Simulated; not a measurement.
**AlSiH (triplet): correlated methods under varied settings at distance Al2–H3 = 3.011 Å**

Aim: run AlSiH (triplet) at one geometry under a spread of methods, basis sets, frozen cores, active spaces and options, and see what each costs and gives.

Computed with an electronic-structure code, Gaussian basis. Level: the settings change from run to run.

## (1) What is computed

The geometry derives from a PBE0/def2-TZVP stationary point (not a proven minimum). One bond is set to the value named and the two fragments are kept rigid.

3 atoms, charge 0, spin multiplicity 3.

Atoms are counted from 1 here; the program's logs count them from 0.

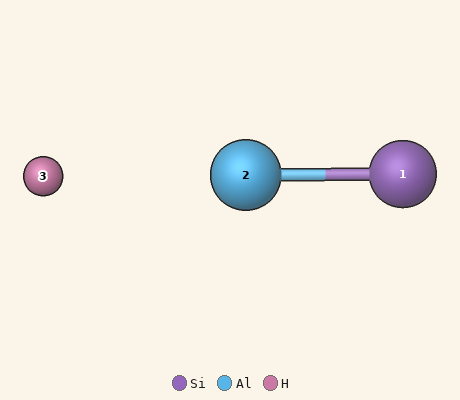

The geometry (silicon purple, aluminium blue, hydrogen pink); atoms are numbered from 1 in the order of the file.

## (2) CISD/def2-mTZVP

in.yaml reads:

```yaml
crystal:
  periodic: [false, false, false]
  atoms:
    - {symbol: Si, position_ang: [0.000000, 0.000000, -2.559311]}
    - {symbol: Al, position_ang: [0.000000, 0.000000, -0.225844]}
    - {symbol: H, position_ang: [0.000000, 0.000000, 2.785156]}
basis:
  gaussian: {orbitals: def2-mTZVP}
magnetization: {spin_polarized: false, initial_magnetization: 2}
correlation: {active_space: {ras: {orbitals: [3, 2, 32], electrons: 8, max_holes: 2, max_particles: 2}, fixed_orbitals: true}}
```

Command:

```bash
$ dft run in.yaml --threads 1 --pin off --events-out ev --progress --plain --max-ram 2393MiB
```

The log of the run:

```text
Functional definition: HF
  name "HF"
  cite "Fock, Z. Phys. 61, 126 (1930) doi:10.1007/BF01340294"
  parent pbe
  exchange = exact_x
  correlation = 0
410 factors; integrals over basis functions are off by at most 9.7e-4 eV
mean field evaluation 1: about -14453.6813 eV, gradient 1.1e1 eV
mean field evaluation 2: about -14453.7137 eV, gradient 1.1e1 eV
mean field evaluation 4: about -14455.0666 eV, gradient 1.4e0 eV
mean field evaluation 8: about -14455.0960 eV, gradient 2.2e-1 eV
mean field evaluation 16: about -14446.5952 eV, gradient 1.8e1 eV
mean field evaluation 32: about -14445.9010 eV, gradient 2.0e1 eV
mean field evaluation 64: about -14454.8899 eV, gradient 3.7e-1 eV
mean field evaluation 96: about -14455.1842 eV, gradient 5.2e-2 eV
mean field evaluation 128: about -14455.0145 eV, gradient 3.0e0 eV
mean field evaluation 160: about -14454.9772 eV, gradient 2.1e0 eV
mean field evaluation 192: about -14454.8728 eV, gradient 4.2e-4 eV
mean field evaluation 224: about -14455.1833 eV, gradient 8.9e-2 eV
mean field evaluation 256: about -14455.1834 eV, gradient 2.6e-1 eV
mean field -14455.18474020 eV, -531.2182411262 hartree, gradient 7.4e-7 eV, S^2 2.000000; 17 other end points of the search recorded, 0 dependent functions left out
reference -14455.18474020 eV, -531.2182411262 hartree; 15, 13 occupied and 32, 34 virtual orbitals, 410 factors
state -14458.34116603 eV, -531.3342376359 hartree
Total energy: -14458.34116603 eV, -531.3342376359 hartree
```

Wall time 3.5 s (1 thread of Arm Neoverse V1, shared host).

From the report: 25,002 determinants.

## (3) CASSCF(2,8)/6-31G*

in.yaml reads:

```yaml
crystal:
  periodic: [false, false, false]
  atoms:
    - {symbol: Si, position_ang: [0.000000, 0.000000, -2.559311]}
    - {symbol: Al, position_ang: [0.000000, 0.000000, -0.225844]}
    - {symbol: H, position_ang: [0.000000, 0.000000, 2.785156]}
basis:
  gaussian: {orbitals: "6-31G*"}
magnetization: {spin_polarized: false, initial_magnetization: 2}
correlation: {active_space: {window: {electrons: 2, orbitals: 8}, states: [{multiplicity: 3, weights: [1, 0.5, 1]}]}}
output: {forces: true}
```

Same command.

The log of the run (excerpt; [...] marks lines left out):

```text
Functional definition: HF
  name "HF"
  cite "Fock, Z. Phys. 61, 126 (1930) doi:10.1007/BF01340294"
  parent pbe
[...]
637 factors; integrals over basis functions are off by at most 1.6e-7 eV
[...]
mean field -14454.35085133 eV, -531.1875962754 hartree, gradient 3.6e-8 eV, S^2 2.000000; 16 other end points of the search recorded, 0 dependent functions left out
reference -14454.35085133 eV, -531.1875962754 hartree; 15, 13 occupied and 25, 27 virtual orbitals, 637 factors
state -14454.14242117 eV, -531.1799366083 hartree
state -14453.06527897 eV, -531.1403523628 hartree
state -14453.06382766 eV, -531.1402990281 hartree
[...]
WARN: the results are in doubt because the forces break the atoms' symmetry
Total energy: -14453.49555533 eV, -531.1561647271 hartree
Atom 0 at     0.000000     0.000000    -2.559311 Å, force    -0.001015    -0.000001    -1.856425 eV/Å
Atom 1 at     0.000000     0.000000    -0.225844 Å, force     0.001802     0.000002     3.536898 eV/Å
Atom 2 at     0.000000     0.000000     2.785156 Å, force    -0.000787    -0.000001    -1.680473 eV/Å
Dipole moment:    -0.000473    -0.000001    -0.796746 e Å
In doubt: the forces break the atoms' symmetry
```

Wall time 20 s (1 thread of Arm Neoverse V1, shared host).

From the report: 64 determinants; active occupations (of the averaged states) 0.78, 0.60, 0.59, 0.02, 0.01, 0.00, 0.00, 0.00. Mind the lines of doubt at the end of the log.

## (4) CCSDT(Q)/6-31G

in.yaml reads:

```yaml
crystal:
  periodic: [false, false, false]
  atoms:
    - {symbol: Si, position_ang: [0.000000, 0.000000, -2.559311]}
    - {symbol: Al, position_ang: [0.000000, 0.000000, -0.225844]}
    - {symbol: H, position_ang: [0.000000, 0.000000, 2.785156]}
basis:
  gaussian: {orbitals: 6-31G}
magnetization: {spin_polarized: true, initial_magnetization: 2}
hamiltonian: {xc: {name: PBE}, pseudopotentials: {relativity: scalar}}
correlation: {method: ccsdt_q, electrons: outside_noble_gas, diis_vectors: 2}
accuracy: high
```

The command is unchanged.

The log of the run (excerpt; [...] marks lines left out):

```text
Functional definition: PBE
  name "PBE"
  cite "Perdew, Burke & Ernzerhof, Phys. Rev. Lett. 77, 3865 (1996) doi:10.1103/PhysRevLett.77.3865"
  parent pbe
[...]
566 factors; integrals over basis functions are off by at most 2.6e-9 eV
[...]
mean field -14502.15875780 eV, -532.9445044330 hartree, gradient 4.2e-8 eV, S^2 2.598783; 9 other end points of the search recorded, 0 dependent functions left out
10 core orbitals not correlated: weight in the atoms' cores, before any rotation towards them, 1.000 or more for the frozen orbitals, at most 0.000 for the correlated occupied ones
reference -14480.22715211 eV, -532.1385327897 hartree; 5, 3 occupied and 13, 15 virtual orbitals, 566 factors
second order -1.85476197 eV of doubles, -0.33718229 eV of singles
cycle   1  -2.44909907 eV  change   -2.5e-1 eV  update   9.9e-2
[...]
cycle 209  -2.89211373 eV  change  -3.4e-10 eV  update  3.0e-10
perturbative correction -0.01772393 eV, -0.0006513423 hartree
Total energy: -14483.13698977 eV, -532.2454673513 hartree
Relativity: scalar
```

Wall time 19 s (1 thread of Arm Neoverse V1, shared host).

From the report: ⟨S²⟩ of the determinant 2.599 (pure triplet: 2.00); correlation -2.9098 eV; T1 0.026; largest double amplitude 0.30. The determinant is far from a pure spin state, so its energy mixes those of several spin states (harmless only where they are near-degenerate, as at dissociation). The orbitals are Kohn-Sham ones, so correlation energy and T1 don't compare with those on Hartree-Fock orbitals.

## (5) CCSDT on ROHF/6-31G

in.yaml reads:

```yaml
crystal:
  periodic: [false, false, false]
  atoms:
    - {symbol: Si, position_ang: [0.000000, 0.000000, -2.559311]}
    - {symbol: Al, position_ang: [0.000000, 0.000000, -0.225844]}
    - {symbol: H, position_ang: [0.000000, 0.000000, 2.785156]}
basis:
  gaussian: {orbitals: 6-31G}
magnetization: {spin_polarized: false, initial_magnetization: 2}
correlation: {method: ccsdt, electrons: outside_noble_gas}
scf: {lower_state_search: off}
```

The command is unchanged.

The log of the run (excerpt; [...] marks lines left out):

```text
Functional definition: HF
  name "HF"
  cite "Fock, Z. Phys. 61, 126 (1930) doi:10.1007/BF01340294"
  parent pbe
[...]
543 factors; integrals over basis functions are off by at most 6.7e-8 eV
[...]
mean field -14453.72951594 eV, -531.1647626211 hartree, gradient 2.9e-6 eV, S^2 2.000000; 0 other end points of the search recorded, 0 dependent functions left out
10 core orbitals not correlated: weight in the atoms' cores, before any rotation towards them, 1.000 or more for the frozen orbitals, at most 0.000 for the correlated occupied ones
reference -14453.72951594 eV, -531.1647626211 hartree; 5, 3 occupied and 13, 15 virtual orbitals, 543 factors
second order -2.20124682 eV of doubles, -0.03077497 eV of singles
cycle   1  -2.80205443 eV  change   -5.9e-1 eV  update   1.5e-1
[...]
cycle  30  -3.87449464 eV  change   -2.5e-7 eV  update   4.2e-7
WARN: these amplitudes may be one of several solutions (largest doubles amplitude 0.47, level shift 0.13 eV)
Total energy: -14457.60401058 eV, -531.3071476729 hartree
Checks for a lower state left out: stability, starts, cluster_reference, orbital_swaps, neighbouring_geometries, increment
```

Run time: 1.4 s. Hardware: 1 thread of Arm Neoverse V1, shared host.

From the report: correlation -3.8745 eV; T1 0.107; largest double amplitude 0.47. The report flags that the cluster equations may have other roots.

## (6) CCSDT on UHF/6-31G

in.yaml reads:

```yaml
crystal:
  periodic: [false, false, false]
  atoms:
    - {symbol: Si, position_ang: [0.000000, 0.000000, -2.559311]}
    - {symbol: Al, position_ang: [0.000000, 0.000000, -0.225844]}
    - {symbol: H, position_ang: [0.000000, 0.000000, 2.785156]}
basis:
  gaussian: {orbitals: 6-31G}
magnetization: {spin_polarized: true, initial_magnetization: 2}
correlation: {method: ccsdt, electrons: all}
```

The command is unchanged.

The log of the run (excerpt; [...] marks lines left out):

```text
Functional definition: HF
  name "HF"
  cite "Fock, Z. Phys. 61, 126 (1930) doi:10.1007/BF01340294"
  parent pbe
[...]
543 factors; integrals over basis functions are off by at most 6.7e-8 eV
[...]
mean field -14455.41964607 eV, -531.2268737577 hartree, gradient 2.7e-6 eV, S^2 2.952612; 21 other end points of the search recorded, 0 dependent functions left out
determinant -14455.41964607 eV, -531.2268737577 hartree, with singles and doubles -14457.60675767 eV, -531.3072486264 hartree
determinant -14454.98009427 eV, -531.2107205269 hartree, with singles and doubles -14457.19844134 eV, -531.2922432781 hartree
determinant -14454.42957568 eV, -531.1904893420 hartree, with singles and doubles -14456.78515852 eV, -531.2770554149 hartree
determinant -14454.36836666 eV, -531.1882399521 hartree, with singles and doubles -14456.54112523 eV, -531.2680873566 hartree
[...]
determinant -14452.98351480 eV, -531.1373475847 hartree, with singles and doubles -14454.99079262 eV, -531.2111136843 hartree
determinant -14452.91287110 eV, -531.1347514766 hartree, with singles and doubles -14455.21817732 eV, -531.2194699176 hartree
determinant -14455.41964607 eV, -531.2268737577 hartree, with singles and doubles -14457.63047117 eV, -531.3081200817 hartree
determinant -14454.98009427 eV, -531.2107205269 hartree, with singles and doubles -14457.31350762 eV, -531.2964718861 hartree
determinant -14453.76637548 eV, -531.1661171841 hartree, with singles and doubles -14457.44881152 eV, -531.3014442126 hartree
reference -14455.41964607 eV, -531.2268737577 hartree; 15, 13 occupied and 13, 15 virtual orbitals, 543 factors
second order -1.52072732 eV of doubles, -0.00000000 eV of singles
cycle   1  -1.86328182 eV  change   -3.4e-1 eV  update   9.3e-2
[...]
cycle  38  -2.36978622 eV  change    4.1e-7 eV  update   1.0e-6
Total energy: -14457.78943229 eV, -531.3139617950 hartree
```

It took 35 s on 1 thread of Arm Neoverse V1, shared host; peak memory 0.28 GiB.

From the report: ⟨S²⟩ of the determinant 2.953 (pure triplet: 2.00); correlation -2.3698 eV; T1 0.038; largest double amplitude 0.32. The determinant is far from a pure spin state, so its energy mixes those of several spin states (harmless only where they are near-degenerate, as at dissociation).

## (7) CCSD on UHF/6-31G*

Changes to in.yaml since step 6:

```diff
@@ -7,4 +7,4 @@
 basis:
-  gaussian: {orbitals: 6-31G}
+  gaussian: {orbitals: "6-31G*", point_charges: [{charge: -0.50, position_ang: [2.521, -0.839, -0.691]}]}
 magnetization: {spin_polarized: true, initial_magnetization: 2}
-correlation: {method: ccsdt, electrons: all}
+correlation: {method: ccsd, electrons: all}
```

Same command.

The log of the run (excerpt; [...] marks lines left out):

```text
Functional definition: HF
  name "HF"
  cite "Fock, Z. Phys. 61, 126 (1930) doi:10.1007/BF01340294"
  parent pbe
[...]
362 factors; integrals over basis functions are off by at most 1.3e-3 eV
[...]
mean field -14456.38457880 eV, -531.2623343815 hartree, gradient 1.5e-6 eV, S^2 2.940510; 22 other end points of the search recorded, 0 dependent functions left out
determinant -14456.38457880 eV, -531.2623343815 hartree, with singles and doubles -14460.21427545 eV, -531.4030731374 hartree
determinant -14456.18119929 eV, -531.2548603222 hartree, with singles and doubles -14459.82348841 eV, -531.3887119785 hartree
determinant -14455.53968968 eV, -531.2312852791 hartree, with singles and doubles -14459.34166793 eV, -531.3710054026 hartree
determinant -14455.51576458 eV, -531.2304060477 hartree, with singles and doubles -14459.34043262 eV, -531.3709600059 hartree
[...]
determinant -14454.91538127 eV, -531.2083423682 hartree, with singles and doubles -14459.02306854 eV, -531.3592970910 hartree
determinant -14453.92681550 eV, -531.1720132461 hartree, with singles and doubles -14458.50080410 eV, -531.3401042267 hartree
determinant -14456.38457880 eV, -531.2623343815 hartree, with singles and doubles -14460.23503437 eV, -531.4038360139 hartree
determinant -14456.18119929 eV, -531.2548603222 hartree, with singles and doubles -14459.89134515 eV, -531.3912056680 hartree
determinant -14455.01419963 eV, -531.2119738759 hartree, with singles and doubles -14460.01462499 eV, -531.3957361186 hartree
reference -14456.38457880 eV, -531.2623343815 hartree; 15, 13 occupied and 25, 27 virtual orbitals, 362 factors
second order -3.05622387 eV of doubles, -0.00000000 eV of singles
cycle   1  -3.85045444 eV  change    1.1e-6 eV  update   5.4e-6
WARN: the results are in doubt because among natural orbitals full CI differs from the method by -0.086 eV
Total energy: -14460.23503324 eV, -531.4038359724 hartree
In doubt: among natural orbitals full CI differs from the method by -0.086 eV
```

Run time: 20 s. Hardware: 1 thread of Arm Neoverse V1, shared host.

From the report: ⟨S²⟩ of the determinant 2.941 (pure triplet: 2.00); correlation -3.8505 eV; T1 0.022; largest double amplitude 0.08. The determinant is far from a pure spin state, so its energy mixes those of several spin states (harmless only where they are near-degenerate, as at dissociation). The program marks this result as in doubt; its last lines say why.

## (8) All runs side by side

Where basis and cores are those of an earlier FCI/6-31G run (-14457.6241 eV), and the state is the same kind, the miss against it is given. † marks a result that the program doubts.

| level | correlated | functions | energy (eV) | from FCI (meV) | time |
| --- | --- | --- | --- | --- | --- |
| CISD/def2-mTZVP | outside noble gas | 47 | -14458.3412 |  | 3.5 s |
| CASSCF(2,8)/6-31G* (mean of several states) † |  | 40 | -14453.4956 |  | 20 s |
| CCSDT(Q)/6-31G (on PBE orbitals, relativity set) | outside noble gas | 28 | -14483.1370 |  | 19 s |
| CCSDT on ROHF/6-31G † | outside noble gas | 28 | -14457.6040 | 20.1 | 1.4 s |
| CCSDT on UHF/6-31G | all | 28 | -14457.7894 |  | 35 s |
| CCSD on UHF/6-31G* (beside a point charge) † | all | 40 | -14460.2350 |  | 20 s |

## (9) What came out

| quantity | value |
| --- | --- |
| runs | 6 |
| quickest | CCSDT on ROHF/6-31G †, 1.4 s |
| slowest | CCSDT on UHF/6-31G, 35 s |

In words: Total energies in different bases, with other cores or another treatment of relativity can't be set against each other. CCSDT on UHF/6-31G took 25 times as long as CCSDT on ROHF/6-31G †; the jobs differ in more than the method.
